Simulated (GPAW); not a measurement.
# SiH2Cl2 (dichlorosilane (DCS)) at PBE/dzp (scalar-relativistic datasets)

We compute energy and one-electron properties of SiH2Cl2 (dichlorosilane (DCS)). Input form: an ASE script.

The calculation is run with GPAW 26.7.0.

2 further runs of the same task are left out: 1 that didn't finish, 1 set aside as unsound or not needed. Runs told in other sessions of the task aren't counted.

**What was measured.**

From NIST CCCBDB, for the gas: dipole moment 1.13 D.

How close the calculation comes is told below.

## 1. The structure to begin with

The species is SiH2Cl2 (5 atoms), meant as a singlet with charge 0. As SMILES, `Cl[SiH2]Cl`. Geometry: relaxed at PBE0-D4/def2-TZVP.

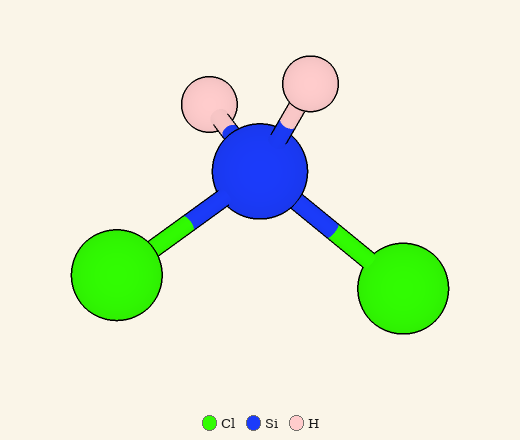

The structure, seen from a chosen angle (chlorine green, silicon blue, hydrogen pink).

## 2. The charge distribution at PBE/dzp (scalar-relativistic datasets)

Contents of mol.xyz:

```xyz
5

Cl    -1.036100    -0.393400     1.609300
Si     0.136800    -0.071700    -0.028900
Cl    -0.799200     1.196800    -1.324000
H      0.352000    -1.362200    -0.711200
H      1.396500     0.556600     0.413400
```

Contents of calc.py:

```python
import numpy as np
from ase.io import read
from ase.units import Debye
from gpaw import GPAW

# Set up the molecule
atoms = read("mol.xyz")
atoms.center(vacuum=4.5)

# DFT calculator
dft = GPAW(mode="lcao", basis="dzp", h=0.18, xc="PBE", maxiter=150, txt="-")
atoms.calc = dft

energy = atoms.get_potential_energy()
print(f"Energy: {energy:.5f} eV")
forces = atoms.get_forces()
print("Forces (eV/Ang)")
for symbol, f in zip(atoms.symbols, forces):
    print(f'{symbol:2} {f[0]:9.4f} {f[1]:9.4f} {f[2]:9.4f}')
dipole = atoms.get_dipole_moment() / Debye
print(f"Dipole: {np.linalg.norm(dipole):.3f} D")
homo, lumo = dft.get_homo_lumo()
print(f"HOMO: {homo:.3f} eV")
print(f"LUMO: {lumo:.3f} eV")
print(f"Gap = {lumo - homo:.3f} eV")
```

Launch:

```sh
$ python calc.py
```

The program printed:

```text
[...]
Number of symmetries: 1
[...]
  Number of IBZ points: 1
[...]
basis functions: 49
Spin-components: 1 (collinear spins)
Bands:           14
[...]
  Valence electrons: 20.0
[...]
  Grid points: [64 64 68]
  Charge: 0.0  # |e|
[...]
    cutoffs:
[...]
occupation numbers:
  # Zero width
[...]
xc functional:
  name: PBE with 2 nearest neighbor stencil
[...]
|iter     |     time |      energy | eigst |  dens |
[...]
|iter:   1| 00:00:13 |  -18.027741 |      c|       |
[...]
|iter:   8| 00:00:25 |  -17.479781c|      c| -4.02c|
Converged in 8 steps
[...]
Energy contributions relative to reference atoms: (reference = -33021.223366)
Energy contributions:
  Kinetic:          26.138596
  Coulomb:         -25.013611
  Zero:              0.039912
  External:          0.000000
  Xc:              -18.644678
  Entropy:           0.000000
  Spinorbit:         0.000000
  ----------------------------
  Free energy:     -17.479781
  Extrapolated:    -17.479781
dipole moment: (0.171136, -0.076777, -0.027787)  # |e|*Ang
Fermi level: -3.897
Eigenvalues  # (at kpt = [0.000, 0.000, 0.000])
| band index |      eig [eV] | occ [0-2] |
|------------|---------------|-----------|
|          0 |       -21.068 |     2.000 |
|        ... |               |           |
|          2 |       -13.519 |     2.000 |
|          3 |       -10.023 |     2.000 |
|          4 |        -9.859 |     2.000 |
|          5 |        -9.804 |     2.000 |
|          6 |        -8.031 |     2.000 |
|          7 |        -7.860 |     2.000 |
|          8 |        -7.626 |     2.000 |
|          9 |        -7.376 |     2.000 |
|         10 |        -0.417 |     0.000 |
|         11 |        -0.266 |     0.000 |
[...]
Gap: 6.959 eV
Transition (v -> c):
[...]
Forces (eV/Ang)
Cl   -0.3653   -0.1232    0.5068
Si    0.1376   -0.0609   -0.0242
Cl   -0.2736    0.4267   -0.4377
H     0.0987   -0.3686   -0.1831
H     0.3836    0.1543    0.1122
Dipole: 0.911 D
HOMO: -7.376 eV
LUMO: -0.417 eV
Gap = 6.959 eV
```

It took 27 s on 1 thread of Intel Xeon Platinum 8175M at 2.50GHz (Skylake/Cascade Lake), shared host; peak memory 0.66 GiB.

## 3. What came out

Level: PBE/dzp (scalar-relativistic datasets).

| quantity | value |
| --- | --- |
| energy as printed (from the program's reference atoms) | -17.4798 eV |
| dipole moment | 0.91 D |
| HOMO energy | -7.38 eV |
| LUMO energy | -0.42 eV |
| HOMO–LUMO gap | 6.96 eV |
| largest force on an atom | 0.670 eV/Å |

In words: The largest force is 0.67 eV/Å: the shape isn't a stationary point for this species at this level. The measured dipole moment is 1.13 D (NIST CCCBDB); the computed value is 0.22 D (19 %) too low.
